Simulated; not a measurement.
# MgO: conductivity and thermopower by direction

MgO (space group P6̄m2, No. 187); a = 2.909 Å and c = 2.657 Å. The plot compares the c axis with directions perpendicular to it, at 300 K. The bands were computed in the unnamed code with r²SCAN on 18 × 18 × 18 k-points. The Boltzmann equation is solved for rigid bands with a constant relaxation time τ. The cell was relaxed with PBEsol.

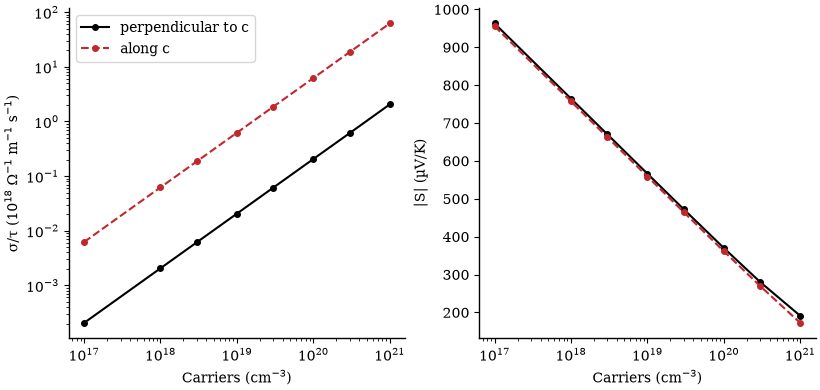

At 10²⁰ holes per cm³ σ/τ is 30 times as large along c as perpendicular to it, while |S| differs by 8 µV/K (370 perpendicular to c, 362 along it). That is typical of a band with unequal masses: the masses set the conductivity in each direction, while the Seebeck coefficient depends mainly on where the Fermi level lies. The ratio is that of σ/τ; a relaxation time that depends on direction would change it. A crystal with so wide a gap can hardly be doped like this; the curves show what its bands alone would give. This is not the usual form of MgO, which has the space group Fm3̄m.

Measured cost of this study's runs, whether or not they are used above (unnamed code, r2SCAN, MgO, 2 atoms, k-mesh 9×9×8, cutoff 500 eV), all on 2 threads of Arm Neoverse V2, shared host:

| run | dense mesh | wall time |
| --- | --- | --- |
| SCF | – | 2.2 s |
| SCF, dense-mesh levels and bands, from a saved state | 18×18×18 | 7.9 s |
| SCF and states at listed k-points, from a saved state | – | 4.2 s |
